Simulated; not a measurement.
System: Ba2HN, space group R-3m (No. 166), 4 atoms in the cell.

Space group R-3m:H (No. 166). a = 4.037 Å, b = 4.037 Å, c = 20.551 Å, α = 90.00°, β = 90.00°, γ = 120.00°
```
atom  site  symmetry       x       y       z
   N    3b       -3m  0.3333  0.6667  0.1667
  Ba    6c        3m  0.0000  0.0000  0.2400
   H    3a       -3m  0.0000  0.0000  0.0000
```

Computed with an electronic-structure code: DFT with LDA, PAW plane waves, spin-orbit coupling, 7×8×4 k mesh, 420 eV cutoff, Fermi-Dirac smearing of 0.1 eV.

Predict the main features of the band structure. The path is H0–L–Γ–S0.

The bands leave a gap. The gap along this path is 1.27 eV and direct: both edges lie at L. Points of the k mesh off the path narrow it to 0.98 eV. The direct gaps are 1.27 eV at L, 1.94 eV at H0 and 1.99 eV at S0.

The atoms aren't at rest in this cell (largest force 0.4 eV/Å), so the relaxed material can differ.

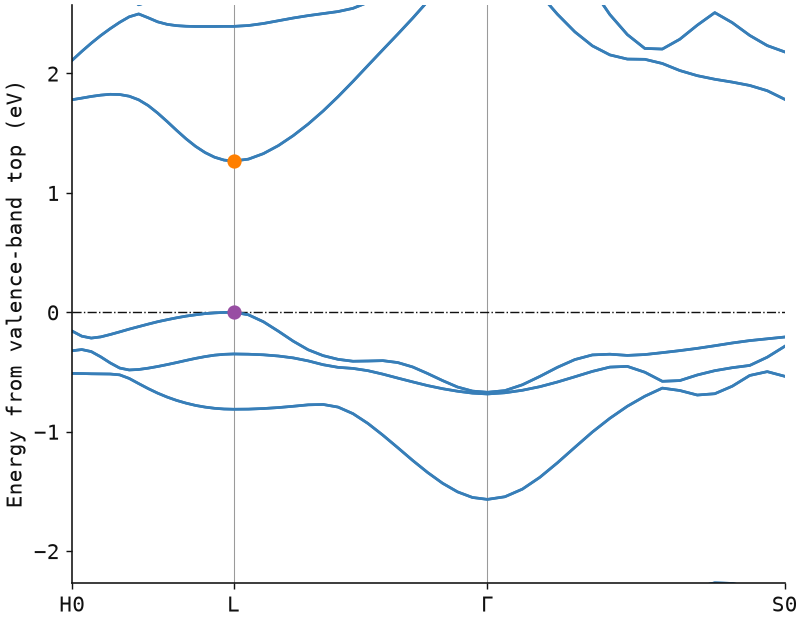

Band structure. Energies are counted from the top of the valence band.

The run behind this (4 atoms in its input) needed 41 s of wall time on 2 threads (processor not recorded). The program was a development build.
